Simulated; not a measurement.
## Ga4As4Cl: geometry relaxation (part 1 of 3)

- system: Ga4As4Cl (slab, 9 atoms in the cell)
- method: DFT PBE, scalar-relativistic, plane waves, PAW, PAW set soft_1, spin-polarised

The structure derives from a Materials Project entry. The input holds or restrains some coordinates. Forces given for the steps count only the free coordinates. Figures and captions count atoms from 1; the log counts them from 0 in places.

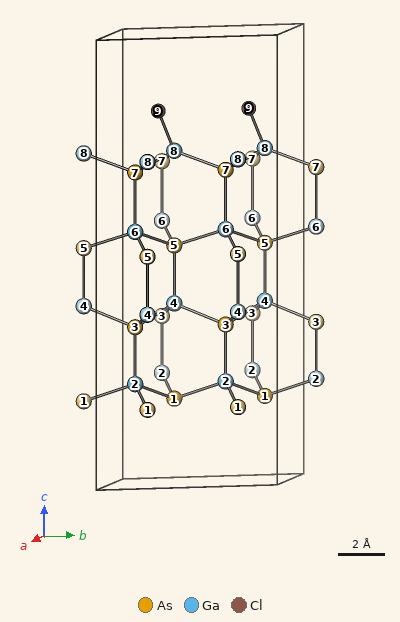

Figure 1. The structure as given in the input (ball-and-stick view of the 1 × 2 repeat of the cell, with the vacuum cut short, seen slightly off an axis; neighbours outside the cell are drawn fainter; atoms are numbered from 1 in the order of the input). An atom can appear more than once, as a periodic image.

Input
```yaml
crystal:
  lattice:
    - [4.0495347693, 0.0, 0.0]
    - [-2.0247673847, 3.5069999838, 0.0]
    - [0.0, 0.0, 26.3769492746]
  atoms:
    - { symbol: As, position: [0.3333333333, 0.6666666667, 0.1516475601] }
    - { symbol: Ga, position: [0.6666666667, 0.3333333333, 0.1834795374] }
    - { symbol: As, position: [0.6666666667, 0.3333333333, 0.2781491155] }
    - { symbol: Ga, position: [0.3333333333, 0.6666666667, 0.3099810927] }
    - { symbol: As, position: [0.3333333333, 0.6666666667, 0.4064123605] }
    - { symbol: Ga, position: [0.6666666667, 0.3333333333, 0.4367072898] }
    - { symbol: As, position: [0.6666666667, 0.3333333333, 0.5355940981] }
    - { symbol: Ga, position: [0.3333333333, 0.6666666667, 0.5640132648] }
    - { symbol: Cl, position: [0.5555555556, 1.5555555556, 0.6347763189], spin: 1.0 }
basis:
  ecutwfc: 420
kpoints:
  mp_grid: { grid: [9, 9, 1] }
hamiltonian:
  xc: pbe
  pseudopotentials: { kind: paw, paw: { folder: soft_1 } }
scf:
  occupations: { method: gaussian, width: 0.05 }
output:
  forces: true
  eigenvalues: true
  populations: true
magnetization:
  spin_polarized: true
relax:
  adjacent_minimum: "off"
  f_tol: 0.025
  max_steps: 16
  constraints: [{ sites: [0, 1, 2, 3, 4, 5, 6, 7] }, { sites: [8], fix: xy }]
efield:
  axis: 3
  dipole_correction: true
  ramp_width: 0.04
```

Run on 4 threads of Arm Neoverse V2, 24 GiB of memory available, shared host.

Launched with:
```bash
dft run input.yaml --threads 4 --pin off --max-ram 12288MiB --backend cpu --events-out ev --progress --plain --runs-dir out
```

Log
```
Engine: dft, aarch64-unknown-linux-gnu
Pseudopotentials: kind: paw
Pseudopotential: As, paw, valence charge 15, recommended cutoff 420 eV (normal), [file]
Pseudopotential: Ga, paw, valence charge 13, recommended cutoff 420 eV (normal), [file]
Pseudopotential: Cl, paw, valence charge 7, recommended cutoff 420 eV (normal), [file]
Functional definition: PBE
  parameter kappa = 0.804
  parameter beta = 0.06672455060314922
  exchange = pbe_x(kappa = kappa, mu = beta*pi^2/3)
  correlation = pbe_c(beta = beta)
Crystal: 9 atoms, lattice volume = 374.598 Å³
Basis set: ecut = 420 eV, 7313 PW (Γ), exchange–correlation on 60×60×360 points (8 copies of the dense FFT grid, shifted against one another)
Bands: 72, of which v1, the nominal top of the filled ones, is band 60 counted from 1 (59 counted from 0)
Symmetry: 1 space group operations
k-points: 41 of 81 (time reversal used)
Non-local potential: As, projectors of the file, l = 0: 2, l = 1: 2, l = 2: 3, l = 3: 1
Non-local potential: Ga, projectors of the file, l = 0: 2, l = 1: 2, l = 2: 3, l = 3: 1
Non-local potential: Cl, projectors of the file, l = 0: 2, l = 1: 2, l = 2: 1
PAW form: soft (Blöchl's): semilocal exchange-correlation on the pseudo side does not see the compensation charge
PAW one-centre angular grid: As, 590 points (default); XC on 64 Gauss nodes
PAW one-centre angular grid: Ga, 590 points (default); XC on 64 Gauss nodes
PAW one-centre angular grid: Cl, 110 points (default); XC on 64 Gauss nodes
Initial density: superposition of atomic densities (neutral atoms: chi_scale 0, normalization atom)
Starting moments: Σ|m| = 1 μB on 1 of 9 sites
Initial wavefunctions: pseudopotential atomic-orbital guess
Functional: x = pbe(κ = 0.804, μ = 0.2195149727645171), c = pbe(β = 0.06672455060314922)
iter 1 solved again at ethr=2.64e-3 eV; its pass at ethr=3.10e-3 eV (dr2=3.14e0 eV) is discarded
SCF iter   1: F=—  HF=-35638.859867 eV  |F-HF|=—  |Δ(HF+E_count)|=         —  Δρ=1.73e-2 (↑1.34e-2 ↓1.73e-2)  dr2=3.13e0  dr2_m=2.25e-1  M=0.032 μB ∫|m|=0.148 μB  β_m=0.30  ethr=2.64e-3  p=0.000 e·Å  D=9.37e-7 V/Å  ΔV_dip=-0.00 eV  dr2_dipole=1.22e-1  V_vac-E_F(+/−)=6.62/6.62 eV  ⟨swp⟩=1.2  Hψ=31554  notcnv=0
efield: sawtooth ramp at fractional position 0.8732 (placed from the atoms, in the widest stretch of the axis that holds none; the zero of the levels goes with the place), width 0.0400; the density the first Hamiltonian is built on has a dipole p = 0.000 e·Å; the dipole correction subtracts the counter field D = 9.37e-7 V/Å, which shifts the + side's vacuum level by -0.00 eV against the − side's; the planar-averaged density in the ramp window peaks in size at 2.1e-6 e/Å³
preconditioner: auto → LDOS  [metal: Δε(μ)=0.016 eV  Ē_g=13.616 eV  σ=0.050 eV  W_gap=0.18  n_scr=84 (ndim 8)  ℏωp=17.1 eV  f_vac=0.417  D(μ)=4.77/eV (n_scr^D=12)]
spin=Collinear: LDOS preconditioning applied to the charge; magnetization (m = ρ↑ − ρ↓) channel mixes plain (no charge-response kernel on spin).
SCF iter   2: F=—  HF=-35638.526402 eV  |F-HF|=—  |Δ(HF+E_count)|=   3.33e-1  Δρ=1.17e-2 (↑9.93e-3 ↓1.17e-2)  dr2=1.22e0  dr2_m=1.15e-1  M=0.035 μB ∫|m|=0.127 μB  β_m=0.30  ethr=2.63e-3  p=-0.016 e·Å  D=-7.54e-3 V/Å  ΔV_dip=0.20 eV  dr2_dipole=1.05e-1  V_vac-E_F(+/−)=6.69/6.49 eV  ⟨swp⟩=2.3  Hψ=7082  notcnv=0  κ⁻¹=1.0e0(r=1)
SCF iter   3: F=—  HF=-35638.443057 eV  |F-HF|=—  |Δ(HF+E_count)|=   8.33e-2  Δρ=5.83e-3 (↑5.83e-3 ↓4.89e-3)  dr2=1.43e-1  dr2_m=5.79e-2  M=0.062 μB ∫|m|=0.128 μB  β_m=0.30  ethr=1.03e-3  p=-0.045 e·Å  D=-2.19e-2 V/Å  ΔV_dip=0.58 eV  dr2_dipole=4.26e-3  V_vac-E_F(+/−)=6.83/6.25 eV  ⟨swp⟩=2.9  Hψ=8746  notcnv=0  defer=505  κ⁻¹=4.0e-2(r=2)
SCF iter   4: F=—  HF=-35638.464198 eV  |F-HF|=—  |Δ(HF+E_count)|=   2.11e-2  Δρ=3.70e-3 (↑3.70e-3 ↓3.23e-3)  dr2=4.49e-2  dr2_m=3.17e-2  M=0.064 μB ∫|m|=0.114 μB  β_m=0.30  ethr=1.21e-4  p=-0.056 e·Å  D=-2.69e-2 V/Å  ΔV_dip=0.71 eV  dr2_dipole=1.40e-4  V_vac-E_F(+/−)=6.85/6.15 eV  ⟨swp⟩=2.5  Hψ=7843  notcnv=0  defer=558  κ⁻¹=6.9e-3(r=3)
SCF iter   5: F=—  HF=-35638.478868 eV  |F-HF|=—  |Δ(HF+E_count)|=   1.47e-2  Δρ=2.50e-3 (↑2.50e-3 ↓2.21e-3)  dr2=2.04e-2  dr2_m=1.73e-2  M=0.073 μB ∫|m|=0.111 μB  β_m=0.30  ethr=3.78e-5  p=-0.070 e·Å  D=-3.40e-2 V/Å  ΔV_dip=0.90 eV  dr2_dipole=6.39e-3  V_vac-E_F(+/−)=6.88/5.99 eV  ⟨swp⟩=2.0  Hψ=6706  notcnv=0  defer=558  κ⁻¹=1.6e-3(r=4)
SCF iter   6: F=—  HF=-35638.485886 eV  |F-HF|=—  |Δ(HF+E_count)|=   7.02e-3  Δρ=1.91e-3 (↑1.91e-3 ↓1.64e-3)  dr2=1.55e-2  dr2_m=9.67e-3  M=0.083 μB ∫|m|=0.112 μB  β_m=0.30  ethr=1.72e-5  p=-0.074 e·Å  D=-3.58e-2 V/Å  ΔV_dip=0.95 eV  dr2_dipole=6.02e-3  V_vac-E_F(+/−)=6.87/5.93 eV  ⟨swp⟩=1.0  Hψ=5347  notcnv=0  defer=558  κ⁻¹=1.5e-4(r=5)
SCF iter   7: F=—  HF=-35638.489429 eV  |F-HF|=—  |Δ(HF+E_count)|=   3.54e-3  Δρ=1.41e-3 (↑1.41e-3 ↓1.18e-3)  dr2=7.31e-3  dr2_m=5.53e-3  M=0.098 μB ∫|m|=0.120 μB  β_m=0.67  ethr=1.30e-5  p=-0.082 e·Å  D=-3.95e-2 V/Å  ΔV_dip=1.04 eV  dr2_dipole=3.96e-3  V_vac-E_F(+/−)=6.84/5.80 eV  ⟨swp⟩=2.0  Hψ=6261  notcnv=0  defer=558
Mixer restart at iter 7: flushing history
spin-set hold released at iteration 7 (site moments contracting): the magnetisation degrees of freedom join the quasi-Newton model from the next iteration; the mixer history was flushed
SCF iter   8: F=—  HF=-35638.493930 eV  |F-HF|=—  |Δ(HF+E_count)|=   4.50e-3  Δρ=8.34e-4 (↑8.34e-4 ↓5.69e-4)  dr2=4.25e-3  dr2_m=1.56e-3  M=0.153 μB ∫|m|=0.165 μB  β_m=0.45  ethr=6.15e-6  p=-0.083 e·Å  D=-4.00e-2 V/Å  ΔV_dip=1.06 eV  dr2_dipole=2.16e-3  V_vac-E_F(+/−)=6.84/5.78 eV  ⟨swp⟩=2.0  Hψ=6053  notcnv=0  defer=558
density mixer auto → msr1: a metal under ldos (density of states about μ 0.61 of a free-electron gas's, 84 screened modes)
SCF iter   9: F=—  HF=-35638.498060 eV  |F-HF|=—  |Δ(HF+E_count)|=   4.13e-3  Δρ=7.92e-4 (↑7.92e-4 ↓6.91e-4)  dr2=4.00e-4  dr2_m=1.86e-3  M=0.284 μB ∫|m|=0.288 μB  β_m=0.73  ethr=3.57e-6  p=-0.085 e·Å  D=-4.11e-2 V/Å  ΔV_dip=1.08 eV  dr2_dipole=1.32e-6  V_vac-E_F(+/−)=6.83/5.74 eV  ⟨swp⟩=2.0  Hψ=8517  notcnv=0  defer=558
SCF iter  10: F=—  HF=-35638.503000 eV  |F-HF|=—  |Δ(HF+E_count)|=   4.94e-3  Δρ=6.45e-4 (↑5.45e-4 ↓6.45e-4)  dr2=4.18e-3  dr2_m=1.19e-3  M=0.334 μB ∫|m|=0.346 μB  β_m=0.73  ethr=3.37e-7  p=-0.086 e·Å  D=-4.17e-2 V/Å  ΔV_dip=1.10 eV  dr2_dipole=2.76e-3  V_vac-E_F(+/−)=6.79/5.69 eV  ⟨swp⟩=2.7  Hψ=9257  notcnv=0  defer=558
SCF iter  11: F=—  HF=-35638.504718 eV  |F-HF|=—  |Δ(HF+E_count)|=   1.72e-3  Δρ=5.07e-4 (↑4.20e-4 ↓5.07e-4)  dr2=2.92e-3  dr2_m=7.04e-4  M=0.341 μB ∫|m|=0.365 μB  β_m=0.86  ethr=3.37e-7  p=-0.088 e·Å  D=-4.27e-2 V/Å  ΔV_dip=1.13 eV  dr2_dipole=1.58e-3  V_vac-E_F(+/−)=6.79/5.66 eV  ⟨swp⟩=2.0  Hψ=9044  notcnv=0  defer=558
SCF iter  12: F=—  HF=-35638.505423 eV  |F-HF|=—  |Δ(HF+E_count)|=   7.05e-4  Δρ=4.01e-4 (↑3.77e-4 ↓4.01e-4)  dr2=6.76e-4  dr2_m=4.75e-4  M=0.344 μB ∫|m|=0.377 μB  β_m=0.72  ethr=3.37e-7  p=-0.090 e·Å  D=-4.36e-2 V/Å  ΔV_dip=1.15 eV  dr2_dipole=6.48e-5  V_vac-E_F(+/−)=6.79/5.64 eV  ⟨swp⟩=2.0  Hψ=8844  notcnv=0  defer=557
SCF iter  13: F=—  HF=-35638.506180 eV  |F-HF|=—  |Δ(HF+E_count)|=   7.57e-4  Δρ=2.89e-4 (↑2.58e-4 ↓2.89e-4)  dr2=4.81e-4  dr2_m=2.44e-4  M=0.354 μB ∫|m|=0.397 μB  β_m=0.86  ethr=3.37e-7  p=-0.092 e·Å  D=-4.43e-2 V/Å  ΔV_dip=1.17 eV  dr2_dipole=3.99e-5  V_vac-E_F(+/−)=6.79/5.62 eV  ⟨swp⟩=2.0  Hψ=8916  notcnv=0  defer=557
SCF iter  14: F=—  HF=-35638.506871 eV  |F-HF|=—  |Δ(HF+E_count)|=   6.91e-4  Δρ=1.12e-4 (↑8.06e-5 ↓1.12e-4)  dr2=1.90e-4  dr2_m=2.50e-5  M=0.372 μB ∫|m|=0.427 μB  β_m=0.83  ethr=3.37e-7  p=-0.093 e·Å  D=-4.51e-2 V/Å  ΔV_dip=1.19 eV  dr2_dipole=3.00e-5  V_vac-E_F(+/−)=6.78/5.59 eV  ⟨swp⟩=2.3  Hψ=9066  notcnv=0  defer=557
SCF iter  15: F=—  HF=-35638.506913 eV  |F-HF|=—  |Δ(HF+E_count)|=   4.27e-5  Δρ=4.09e-5 (↑2.88e-5 ↓4.09e-5)  dr2=1.65e-5  dr2_m=2.51e-6  M=0.376 μB ∫|m|=0.432 μB  β_m=0.76  ethr=1.59e-7  p=-0.094 e·Å  D=-4.54e-2 V/Å  ΔV_dip=1.20 eV  dr2_dipole=5.89e-8  V_vac-E_F(+/−)=6.78/5.58 eV  ⟨swp⟩=2.0  Hψ=8738  notcnv=0  defer=557
SCF iter  16: F=—  HF=-35638.506918 eV  |F-HF|=—  |Δ(HF+E_count)|=   5.05e-6  Δρ=1.97e-5 (↑1.28e-5 ↓1.97e-5)  dr2=5.53e-6  dr2_m=4.41e-7  M=0.378 μB ∫|m|=0.434 μB  β_m=0.81  ethr=1.31e-8  p=-0.094 e·Å  D=-4.55e-2 V/Å  ΔV_dip=1.20 eV  dr2_dipole=1.46e-9  V_vac-E_F(+/−)=6.78/5.58 eV  ⟨swp⟩=12.8  Hψ=27710  notcnv=0
SCF iter  17: F=—  HF=-35638.506920 eV  |F-HF|=—  |Δ(HF+E_count)|=   2.02e-6  Δρ=9.46e-6 (↑6.49e-6 ↓9.46e-6)  dr2=3.33e-6  dr2_m=3.18e-8  M=0.379 μB ∫|m|=0.436 μB  β_m=0.75  ethr=4.64e-9  p=-0.094 e·Å  D=-4.55e-2 V/Å  ΔV_dip=1.20 eV  dr2_dipole=2.01e-6  V_vac-E_F(+/−)=6.77/5.57 eV  ⟨swp⟩=6.8  Hψ=20561  notcnv=0
SCF iter  18: F=-35638.506920 eV  HF=-35638.506921 eV  |F-HF|=1.37e-7  |Δ(HF+E_count)|=   1.92e-7  Δρ=3.59e-6 (↑3.34e-6 ↓3.59e-6)  dr2=2.51e-7  dr2_m=1.11e-8  M=0.378 μB ∫|m|=0.436 μB  ethr=2.80e-9  p=-0.094 e·Å  D=-4.56e-2 V/Å  ΔV_dip=1.20 eV  dr2_dipole=5.60e-8  V_vac-E_F(+/−)=6.77/5.57 eV  ⟨swp⟩=5.7  Hψ=19015  notcnv=0
SCF 1 converged in 18 iterations: F = -35638.506920 eV  dr2 = 2.51e-7
  greatest PAW one-centre occupation: 0.999 electrons in one spin orbital (limit 2), on the As atom at site 6 (counted from 0), in its partial waves of l = 2
relax step   1: F+E_penalty+E_count = -35638.50692039 eV  Δ(F+E_penalty+E_count) = +0.000e0 eV  max|allowed force component| = 9.903e-1 eV/Å  Δτ_max = 0.0000 Å  (18 SCF iters, dr2 threshold 1.56e-5 eV, accepted)
Initial density: handed on by an earlier stage of this run
Starting moments: Σ|m| = 1 μB on 1 of 9 sites; this step starts from the density that it was given
Initial wavefunctions: those handed on with the density
iter 1 solved again at ethr=7.42e-5 eV; its pass at ethr=3.10e-3 eV (dr2=8.83e-2 eV) is discarded
```
